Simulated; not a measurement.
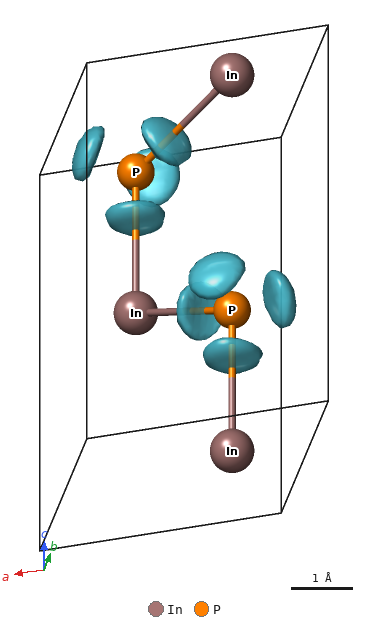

*InP. Isosurface of the ELF at 0.85 (cyan), seen at an oblique angle. Only the valence region is drawn (cores and ρ < 0.01 e/Å³ removed). Sticks mark near contacts.*

Space group P6₃mc; a structure from a database of computed crystals, not necessarily the ambient phase.

These are results of DFT PBE, scalar-relativistic, plane waves, PAW, not measurements.

```
In P
1.0
     4.20747    0.00000    0.00000
    -2.10374    3.64378    0.00000
     0.00000    0.00000    6.90212
In P
2 2
Direct
  0.66667 0.33333 0.50010
  0.33333 0.66667 0.00010
  0.66667 0.33333 0.87490
  0.33333 0.66667 0.37490
```

Q: Identify the bonds, lone pairs and shells in this picture.

A: At this value the surface marks out eight lobes of the valence shell of P pointing towards In (polar bonds), counted in one cell of 4 atoms. Regions shared between cells count once. Profiles from the grid: In–P (2.58 Å): the ELF peaks at about 0.90 in the valence shell of P, 0.9 Å from its nucleus, and is about 0.55 at the midpoint.

Q: Metal or insulator at this level of theory?

A: It is gapped, with a Kohn–Sham gap of 0.50 eV on the k-point mesh, an upper bound to the gap of this method.

Timing: the PBE cell relaxation behind this (4 atoms in its input) took 11 s on 2 threads of Intel Xeon 6975P-C (Granite Rapids), with a peak memory of 0.52 GiB. Launch command: `dft run input.yaml --threads 2 --pin off --max-ram 5120MiB --backend cpu --events-out ev --progress --plain --runs-dir out`. The host was shared, so the time is rough. The program was a development build.
